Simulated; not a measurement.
**GaN (P6_3mc): Si_N, q = +1**

Aim: the structure, spin and electronic states of Si_N in GaN (P6_3mc) with charge +1. The model is a cell of 72 host atoms with 1 N taken out and 1 Si put in.

Calculated with an electronic-structure code; plane-wave PAW DFT, r2SCAN; relaxation and single points of a defect supercell at fixed charge in a uniform background.

## (1) Starting point

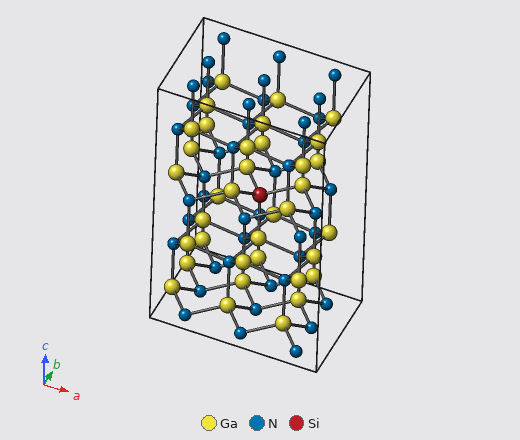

The starting structure, seen slightly off an axis (gallium yellow, nitrogen blue, silicon red). Some periodic images of atoms are drawn too.

The cell holds 72 atoms: 36 Ga, 35 N and 1 Si. Cell: a = 9.550 Å, b = 9.550 Å, c = 10.368 Å, α = 90.0°, β = 90.0°, γ = 120.0°. It derives from GaN (space group P6_3mc). Nearest the centre at fractional (0.556, 0.444, 0.438): Si35 at 0.00 Å, Ga26 at 1.95 Å, Ga58 at 1.95 Å, Ga34 at 1.95 Å, Ga33 at 1.95 Å, N28 at 3.18 Å, N32 at 3.18 Å, N60 at 3.18 Å. The cell carries charge +1.

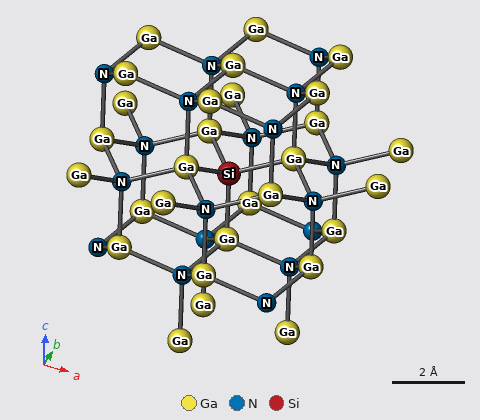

The atoms within 5 Å of the centre.

Coordinates:

```xyz
72
Lattice="9.5498 0.0000 0.0000 -4.7749 8.2704 0.0000 0.0000 0.0000 10.3677" Properties=species:S:1:pos:R:3 pbc="T T T"
Ga    1.5916    0.9189    2.5873
Ga    0.0000    1.8379    5.1792
N     1.5916    0.9189    4.5405
N     0.0000    1.8379    1.9486
Ga    1.5916    0.9189    7.7711
Ga    0.0000    1.8379   10.3630
N     1.5916    0.9189    9.7243
N     0.0000    1.8379    7.1324
Ga    0.0000    3.6757    2.5873
Ga   -1.5916    4.5947    5.1792
N     0.0000    3.6757    4.5405
N    -1.5916    4.5947    1.9486
Ga    0.0000    3.6757    7.7711
Ga   -1.5916    4.5947   10.3630
N     0.0000    3.6757    9.7243
N    -1.5916    4.5947    7.1324
Ga   -1.5916    6.4325    2.5873
Ga   -3.1833    7.3515    5.1792
N    -1.5916    6.4325    4.5405
N    -3.1833    7.3515    1.9486
Ga   -1.5916    6.4325    7.7711
Ga   -3.1833    7.3515   10.3630
N    -1.5916    6.4325    9.7243
N    -3.1833    7.3515    7.1324
Ga    4.7749    0.9189    2.5873
Ga    3.1833    1.8379    5.1792
N     4.7749    0.9189    4.5405
N     3.1833    1.8379    1.9486
Ga    4.7749    0.9189    7.7711
Ga    3.1833    1.8379   10.3630
N     4.7749    0.9189    9.7243
N     3.1833    1.8379    7.1324
Ga    3.1833    3.6757    2.5873
Ga    1.5916    4.5947    5.1792
Si    3.1833    3.6757    4.5405
N     1.5916    4.5947    1.9486
Ga    3.1833    3.6757    7.7711
Ga    1.5916    4.5947   10.3630
N     3.1833    3.6757    9.7243
N     1.5916    4.5947    7.1324
Ga    1.5916    6.4325    2.5873
Ga    0.0000    7.3515    5.1792
N     1.5916    6.4325    4.5405
N     0.0000    7.3515    1.9486
Ga    1.5916    6.4325    7.7711
Ga    0.0000    7.3515   10.3630
N     1.5916    6.4325    9.7243
N     0.0000    7.3515    7.1324
Ga    7.9582    0.9189    2.5873
Ga    6.3665    1.8379    5.1792
N     7.9582    0.9189    4.5405
N     6.3665    1.8379    1.9486
Ga    7.9582    0.9189    7.7711
Ga    6.3665    1.8379   10.3630
N     7.9582    0.9189    9.7243
N     6.3665    1.8379    7.1324
Ga    6.3665    3.6757    2.5873
Ga    4.7749    4.5947    5.1792
N     6.3665    3.6757    4.5405
N     4.7749    4.5947    1.9486
Ga    6.3665    3.6757    7.7711
Ga    4.7749    4.5947   10.3630
N     6.3665    3.6757    9.7243
N     4.7749    4.5947    7.1324
Ga    4.7749    6.4325    2.5873
Ga    3.1833    7.3515    5.1792
N     4.7749    6.4325    4.5405
N     3.1833    7.3515    1.9486
Ga    4.7749    6.4325    7.7711
Ga    3.1833    7.3515   10.3630
N     4.7749    6.4325    9.7243
N     3.1833    7.3515    7.1324
```

The host's dielectric constants go in as inputs: (5.83, 5.83, 6.02) for the electrons alone, (10.10, 10.10, 11.19) with the ions, computed on the host (DFPT, PBEsol, on the r2SCAN cell), and a cell off the functional's own equilibrium shifts the ionic part.

The cell's shortest repeat is 9.5 Å.

## (2) Geometry, r2SCAN

Random displacements of about 0.05 Å break the site symmetry at the start, so that the relaxation can reach a distorted minimum if there is one. Forces are taken at one point at (¼, ¼, ¼). The cell holds 1 electron fewer than the neutral one, with a uniform background that keeps it neutral on the whole.

A first try with fixed occupations did not converge (60 cycles in all, 1.7 min). This run has a Fermi–Dirac width of 0.01 eV.

The input, qp1.relax_smeared/input.yaml:

```yaml
crystal:
  lattice:
    - [9.54981763, 0.0, 0.0]
    - [-4.77490882, 8.27038467, 0.0]
    - [0.0, 0.0, 10.36766323]
  atoms:
    - { symbol: Ga, position: [0.22222222, 0.11111111, 0.24955312] }
    - { symbol: Ga, position: [0.11111111, 0.22222222, 0.49955312] }
    - { symbol: "N", position: [0.22222222, 0.11111111, 0.43794688] }
    - { symbol: "N", position: [0.11111111, 0.22222222, 0.18794688] }
    - { symbol: Ga, position: [0.22222222, 0.11111111, 0.74955312] }
    - { symbol: Ga, position: [0.11111111, 0.22222222, 0.99955312] }
    - { symbol: "N", position: [0.22222222, 0.11111111, 0.93794688] }
    - { symbol: "N", position: [0.11111111, 0.22222222, 0.68794688] }
    - { symbol: Ga, position: [0.22222222, 0.44444444, 0.24955312] }
    - { symbol: Ga, position: [0.11111111, 0.55555556, 0.49955312] }
    - { symbol: "N", position: [0.22222222, 0.44444444, 0.43794688] }
    - { symbol: "N", position: [0.11111111, 0.55555556, 0.18794688] }
    - { symbol: Ga, position: [0.22222222, 0.44444444, 0.74955312] }
    - { symbol: Ga, position: [0.11111111, 0.55555556, 0.99955312] }
    - { symbol: "N", position: [0.22222222, 0.44444444, 0.93794688] }
    - { symbol: "N", position: [0.11111111, 0.55555556, 0.68794688] }
    - { symbol: Ga, position: [0.22222222, 0.77777778, 0.24955312] }
    - { symbol: Ga, position: [0.11111111, 0.88888889, 0.49955312] }
    - { symbol: "N", position: [0.22222222, 0.77777778, 0.43794688] }
    - { symbol: "N", position: [0.11111111, 0.88888889, 0.18794688] }
    - { symbol: Ga, position: [0.22222222, 0.77777778, 0.74955312] }
    - { symbol: Ga, position: [0.11111111, 0.88888889, 0.99955312] }
    - { symbol: "N", position: [0.22222222, 0.77777778, 0.93794688] }
    - { symbol: "N", position: [0.11111111, 0.88888889, 0.68794688] }
    - { symbol: Ga, position: [0.55555556, 0.11111111, 0.24955312] }
    - { symbol: Ga, position: [0.44444444, 0.22222222, 0.49955312] }
    - { symbol: "N", position: [0.55555556, 0.11111111, 0.43794688] }
    - { symbol: "N", position: [0.44444444, 0.22222222, 0.18794688] }
    - { symbol: Ga, position: [0.55555556, 0.11111111, 0.74955312] }
    - { symbol: Ga, position: [0.44444444, 0.22222222, 0.99955312] }
    - { symbol: "N", position: [0.55555556, 0.11111111, 0.93794688] }
    - { symbol: "N", position: [0.44444444, 0.22222222, 0.68794688] }
    - { symbol: Ga, position: [0.55555556, 0.44444444, 0.24955312] }
    - { symbol: Ga, position: [0.44444444, 0.55555556, 0.49955312] }
    - { symbol: Si, position: [0.55555556, 0.44444444, 0.43794688] }
    - { symbol: "N", position: [0.44444444, 0.55555556, 0.18794688] }
    - { symbol: Ga, position: [0.55555556, 0.44444444, 0.74955312] }
    - { symbol: Ga, position: [0.44444444, 0.55555556, 0.99955312] }
    - { symbol: "N", position: [0.55555556, 0.44444444, 0.93794688] }
    - { symbol: "N", position: [0.44444444, 0.55555556, 0.68794688] }
    - { symbol: Ga, position: [0.55555556, 0.77777778, 0.24955312] }
    - { symbol: Ga, position: [0.44444444, 0.88888889, 0.49955312] }
    - { symbol: "N", position: [0.55555556, 0.77777778, 0.43794688] }
    - { symbol: "N", position: [0.44444444, 0.88888889, 0.18794688] }
    - { symbol: Ga, position: [0.55555556, 0.77777778, 0.74955312] }
    - { symbol: Ga, position: [0.44444444, 0.88888889, 0.99955312] }
    - { symbol: "N", position: [0.55555556, 0.77777778, 0.93794688] }
    - { symbol: "N", position: [0.44444444, 0.88888889, 0.68794688] }
    - { symbol: Ga, position: [0.88888889, 0.11111111, 0.24955312] }
    - { symbol: Ga, position: [0.77777778, 0.22222222, 0.49955312] }
    - { symbol: "N", position: [0.88888889, 0.11111111, 0.43794688] }
    - { symbol: "N", position: [0.77777778, 0.22222222, 0.18794688] }
    - { symbol: Ga, position: [0.88888889, 0.11111111, 0.74955312] }
    - { symbol: Ga, position: [0.77777778, 0.22222222, 0.99955312] }
    - { symbol: "N", position: [0.88888889, 0.11111111, 0.93794688] }
    - { symbol: "N", position: [0.77777778, 0.22222222, 0.68794688] }
    - { symbol: Ga, position: [0.88888889, 0.44444444, 0.24955312] }
    - { symbol: Ga, position: [0.77777778, 0.55555556, 0.49955312] }
    - { symbol: "N", position: [0.88888889, 0.44444444, 0.43794688] }
    - { symbol: "N", position: [0.77777778, 0.55555556, 0.18794688] }
    - { symbol: Ga, position: [0.88888889, 0.44444444, 0.74955312] }
    - { symbol: Ga, position: [0.77777778, 0.55555556, 0.99955312] }
    - { symbol: "N", position: [0.88888889, 0.44444444, 0.93794688] }
    - { symbol: "N", position: [0.77777778, 0.55555556, 0.68794688] }
    - { symbol: Ga, position: [0.88888889, 0.77777778, 0.24955312] }
    - { symbol: Ga, position: [0.77777778, 0.88888889, 0.49955312] }
    - { symbol: "N", position: [0.88888889, 0.77777778, 0.43794688] }
    - { symbol: "N", position: [0.77777778, 0.88888889, 0.18794688] }
    - { symbol: Ga, position: [0.88888889, 0.77777778, 0.74955312] }
    - { symbol: Ga, position: [0.77777778, 0.88888889, 0.99955312] }
    - { symbol: "N", position: [0.88888889, 0.77777778, 0.93794688] }
    - { symbol: "N", position: [0.77777778, 0.88888889, 0.68794688] }
  host:
    repeats: [3, 3, 2]
    atoms:
      - { symbol: Ga, position: [0.66666667, 0.33333333, 0.49910624] }
      - { symbol: Ga, position: [0.33333333, 0.66666667, 0.99910624] }
      - { symbol: "N", position: [0.66666667, 0.33333333, 0.87589376] }
      - { symbol: "N", position: [0.33333333, 0.66666667, 0.37589376] }
total_charge: 1
basis:
  ecutwfc: 500
  xc_grid: 2
hamiltonian:
  xc: r2scan
  pseudopotentials: { kind: paw, paw: { folder: soft_1 } }
kpoints:
  mp_grid: { grid: [1, 1, 1], shift: [0.25, 0.25, 0.25] }
scf:
  occupations: { method: fermi_dirac, width: 0.01 }
  max_iter: 60
output:
  forces: true
  charged_corrections:
    epsilon: [5.83, 5.83, 6.02]
    static_epsilon: [10.1, 10.1, 11.19]
    defect_position: [0.555556, 0.444444, 0.437947]
relax:
  f_tol: 0.02
  max_steps: 80
  random_displacement: { amplitude: 0.05, seed: 6164 }
checkpoint:
  write: "../qp1.relax_smeared.run"
  compress: false
  write_wavefunctions: true
  write_every: 100000
```

Launch:

```console
$ dft run input.yaml --threads 4 --pin off --max-ram 15073MiB --backend cpu --events-out ev --progress --plain --runs-dir out
```

Numbers of over 12 decimals in the logs are rounded to 6 here.

Log:

```text
[... repeated set-up lines and file paths are left out, and long positions are rounded to six places ...]
Engine: dft, x86_64-unknown-linux-gnu
Pseudopotentials: kind: paw
Pseudopotential: Ga, paw, valence charge 13, recommended cutoff 500 eV (meta_gga), soft_1/Ga.paw
Pseudopotential: N, paw, valence charge 5, recommended cutoff 500 eV (meta_gga), soft_1/N.paw
Pseudopotential: Si, paw, valence charge 4, recommended cutoff 500 eV (meta_gga), soft_1/Si.paw
Functional definition: r2SCAN
  parameter k0 = 0.174
  parameter k1 = 0.065
  parameter a1 = 4.9479
  exchange = r2scan_x(k0 = k0, k1 = k1, a1 = a1)
  correlation = r2scan_c
Crystal: 72 atoms, lattice volume = 818.845 Å³
Basis set: ecut = 500 eV, 20899 PW (Γ), exchange–correlation on 144×144×160 points (8 copies of the dense FFT grid, shifted against one another)
Bands: 395, of which v1, the nominal top of the filled ones, is band 323 counted from 1 (322 counted from 0)
Symmetry: 1 space group operations
k-points: 1
Non-local potential: Ga, projectors of the file, l = 0: 2, l = 1: 2, l = 2: 3, l = 3: 1
Non-local potential: N, projectors of the file, l = 0: 2, l = 1: 2, l = 2: 1
Non-local potential: Si, projectors of the file, l = 0: 2, l = 1: 2, l = 2: 1
PAW form: soft (Blöchl's): semilocal exchange-correlation on the pseudo side does not see the compensation charge
PAW frozen core: Ga, regenerated for the run's functional (the file was generated under x = pbe(κ = 0.804, μ = 0.219515), c = pbe(β = 0.066725))
PAW frozen core: N, regenerated for the run's functional (the file was generated under x = pbe(κ = 0.804, μ = 0.219515), c = pbe(β = 0.066725))
PAW frozen core: Si, regenerated for the run's functional (the file was generated under x = pbe(κ = 0.804, μ = 0.219515), c = pbe(β = 0.066725))
PAW one-centre angular grid: Ga, 590 points (default); XC on 160 Gauss nodes
PAW one-centre angular grid: N, 302 points (default); XC on 160 Gauss nodes
PAW one-centre angular grid: Si, 302 points (default); XC on 160 Gauss nodes
Initial density: superposition of atomic densities (chi_scale 0.1, normalization cell, long waves kept (reshape's long-wave potential 0.35 eV rms))
Initial wavefunctions: pseudopotential atomic-orbital guess
Functional: x = r2scan, c = r2scan; τ floored in thin density (d = 2e-4 eV/Å³)
SCF iter   1: F=—  HF=-150622.699709 eV  |F-HF|=—  |Δ(HF+E_count)|=         —  Δρ=1.16e-1  dr2=9.63e1  dr2_τ=9.10e0  ethr=3.10e-3  ⟨swp⟩=7.0  Hψ=1608  notcnv=0
preconditioner: auto → Resta (q_TF=auto, 2.623 Å⁻¹)  ε∞=4.4  [insulator: Δε(μ)=0.047 eV  Ē_g=17.855 eV  σ=0.010 eV  W_gap=0.82  n_scr=236 (ndim 8)  ℏωp=33.0 eV  f_vac=0.000  D(μ)=32.13/eV (n_scr^D=242)  ε∞_Penn≈4.4]
SCF iter   2: F=—  HF=-150602.761886 eV  |F-HF|=—  |Δ(HF+E_count)|=    1.99e1  Δρ=5.27e-2  dr2=1.48e1  dr2_τ=1.09e0  ethr=3.10e-3  ⟨swp⟩=3.0  Hψ=796  notcnv=0  defer=62
SCF iter   3: F=—  HF=-150603.368155 eV  |F-HF|=—  |Δ(HF+E_count)|=   6.06e-1  Δρ=2.02e-2  dr2=3.36e0  dr2_τ=2.67e-1  ethr=2.29e-3  ⟨swp⟩=3.0  Hψ=636  notcnv=0  defer=62
SCF iter   4: F=—  HF=-150603.593267 eV  |F-HF|=—  |Δ(HF+E_count)|=   2.25e-1  Δρ=1.42e-2  dr2=2.77e0  dr2_τ=1.81e-1  ethr=5.21e-4  ⟨swp⟩=2.0  Hψ=754  notcnv=0  defer=65
SCF iter   5: F=—  HF=-150603.159099 eV  |F-HF|=—  |Δ(HF+E_count)|=   4.34e-1  Δρ=6.33e-3  dr2=5.16e-1  dr2_τ=9.15e-3  ethr=4.28e-4  ⟨swp⟩=3.0  Hψ=450  notcnv=0  defer=65
SCF iter   6: F=—  HF=-150603.311189 eV  |F-HF|=—  |Δ(HF+E_count)|=   1.52e-1  Δρ=1.02e-2  dr2=1.67e0  dr2_τ=2.85e-2  ethr=7.99e-5  ⟨swp⟩=4.0  Hψ=632  notcnv=0  defer=65  recentre
SCF iter   7: F=—  HF=-150603.171057 eV  |F-HF|=—  |Δ(HF+E_count)|=   1.40e-1  Δρ=1.95e-3  dr2=3.45e-2  dr2_τ=2.11e-3  ethr=7.99e-5  ⟨swp⟩=4.0  Hψ=451  notcnv=0  defer=65
SCF iter   8: F=—  HF=-150603.176186 eV  |F-HF|=—  |Δ(HF+E_count)|=   5.13e-3  Δρ=2.43e-3  dr2=6.79e-2  dr2_τ=2.62e-3  ethr=5.35e-6  ⟨swp⟩=2.0  Hψ=749  notcnv=0  defer=65
[...]
relax step   8: F+E_penalty+E_count = -150609.91769263 eV  Δ(F+E_penalty+E_count) = -3.042e-4 eV  max|allowed force component| = 3.073e-2 eV/Å  Δτ_max = 0.0041 Å  (7 SCF iters, accepted)
relax step  10: F+E_penalty+E_count = -150609.91796164 eV  Δ(F+E_penalty+E_count) = -1.144e-7 eV  max|allowed force component| = 1.843e-2 eV/Å  Δτ_max = 0.0000 Å  (2 SCF iters, accepted)
NSCF: frozen V_eff on 1 k-points
[...]
SCF 11 converged in 2 iterations: F = -150609.917962 eV  dr2 = 2.42e-8
NSCF: frozen V_eff on 1 k-points
[...]
SCF converged after 2 iterations
Free energy (F): -150609.917962 eV
Harris-Foulkes:  -150609.917962 eV  (|F-HF|=7.16e-9)
Internal energy: -150609.917962 eV  (E = F + TS)
E sigma→0 (E₀):  -150609.917962 eV
Entropy (-TS):   -0.000000 eV (-0.000 meV/atom)
Fermi energy:    10.233638 eV
--- Per-component energies (eV) ---
  E_band       = -470.852597
  E_kinetic    = 8572.946591
  E_local      = -51363.778074  (includes V_loc(G=0)·N_el)
  E_nonlocal   = -1924.030430
  E_hartree    = 32609.238463
  E_xc         = -4164.152527
  E_vxc        = -5007.420328  (∫ρ·V_xc dr)
  E_paw        = -77469.508199  (= ΣΔE_a)
  E_vpaw       = -16238.891501  (= ΣTr[D̂ρ^β])
  E_aug_tail   = 0.000941  (compensation charges beyond the density's cutoff)
  E_vtau       = 271.842936  (kinetic-family band-sum trace: ∫τ·v_τ [+ j·A + Jᵃ·Aᵃ] dr)
  E_ewald      = -56846.013174
  E_core_change = -24.621553  (= ΣΔE_core)
  E_smearing   = -0.000000  (= −TS)
  E_closure    = -0.000000  (closes the sum)
  E_deformation_potential = 18.266521  (in the stress; not in F)
  Σ components = -150609.917962   (vs F -150609.917962, Δ=0.00e0)
--- Forces (eV/Å), atoms counted from 1 ---
  atom   1  Ga    -0.00335692    -0.00301934    -0.00123341
  atom   2  Ga    -0.00360351     0.00039575    -0.00352978
  [... 23 atoms left out ...]
  atom  26  Ga    -0.00885339     0.00288862    -0.00201875
  [... 1 atom left out ...]
  atom  28  N     -0.00050222     0.00220586     0.00476352
  [... 3 atoms left out ...]
  atom  32  N      0.00049723     0.00740312    -0.00446144
  atom  33  Ga     0.00508628    -0.00815461    -0.00412353
  atom  34  Ga     0.01858763    -0.01360223     0.00216027
  atom  35  Si    -0.00298969     0.00350174     0.00301052
  atom  36  N      0.00380875     0.00069500     0.00835717
  [... 21 atoms left out ...]
  atom  58  Ga    -0.00419775     0.00171587    -0.00155343
  [... 1 atom left out ...]
  atom  60  N      0.00223801     0.00544740     0.00154650
  [... 3 atoms left out ...]
  atom  64  N     -0.00311747    -0.00212681    -0.00592870
  [... 8 atoms left out ...]
  max |Σ_I F_I| component: 5.43e-3 eV/Å
--- Charged-cell corrections in eV (Makov–Payne, q = +1.000 e, ε = [10.100, 10.100, 11.190]) ---
  F (periodic)     = -150609.917962  (uncorrected; the corrections below are reported, never added to it)
  E_corr1          = +0.209877  (monopole, q²α_M/2ε̄L, of the cell on which ε is isotropic)
  F Makov-Payne    = -150609.708085  (F + E_corr1; no measured alignment; for a localised charge, not one spread in a band: unchecked)
  no potential alignment in this run, which stands beside a crystal: run the host's input off dft write-host-input, and read the two finished runs by dft place-levels (neither reads a slab, a wire or a sheet, whose cell leaves a vacuum)
--- Band table (eV) ---
  k-point 0: bands = ["-7.0907", "-6.8954", "-6.8708", "-6.7759", [... 387 left out ...] "18.8193", "18.8578", "18.8912", "18.9757"]
--- Relaxed structure (10 steps of the walk, 10 accepted, 0 SCFs on fresh bases) ---
  F+E_penalty+E_count = -150609.91796164 eV   max|allowed force component| = 1.843e-2 eV/Å
  atoms:
    - { symbol: Ga, position: [0.222497, 0.108976, 0.247201] }
    - { symbol: Ga, position: [0.107663, 0.220495, 0.500142] }
    [... 23 atoms left out ...]
    - { symbol: Ga, position: [0.418246, 0.191491, 0.508295] }
    [... 1 atom left out ...]
    - { symbol: N, position: [0.439581, 0.209913, 0.175515] }
    [... 3 atoms left out ...]
    - { symbol: N, position: [0.440720, 0.216559, 0.693107] }
    - { symbol: Ga, position: [0.562456, 0.436654, 0.214400] }
    - { symbol: Ga, position: [0.427347, 0.571184, 0.521048] }
    - { symbol: Si, position: [0.553700, 0.445523, 0.429399] }
    - { symbol: N, position: [0.445327, 0.553868, 0.184168] }
    [... 21 atoms left out ...]
    - { symbol: Ga, position: [0.807507, 0.580626, 0.508249] }
    [... 1 atom left out ...]
    - { symbol: N, position: [0.789085, 0.559400, 0.175482] }
    [... 3 atoms left out ...]
    - { symbol: N, position: [0.782628, 0.558536, 0.693242] }
    [... 8 atoms left out ...]
```

Wall time 4.6 min (4 threads of Intel Xeon 6975P-C (Granite Rapids), shared host); peak memory 2.9 GiB.

(Continued in part 2 of 2.)

[Logs are printed without paths, hosts, clocks, repeated set-up lines and the standing remarks that a program may print on its own settings, such as how far it seeks lower states.]

[Hosts, paths, dates, database ids (printed as entryN), source tags and the programs' standing remarks are cut or masked in the printed files.]

[A defect's name tells the site on which it was built; relaxed atoms can leave that site.]

[For some hosts the program warned that the k-mesh of the response run may be too coarse for force constants and the static dielectric constant; such warnings are not shown here.]
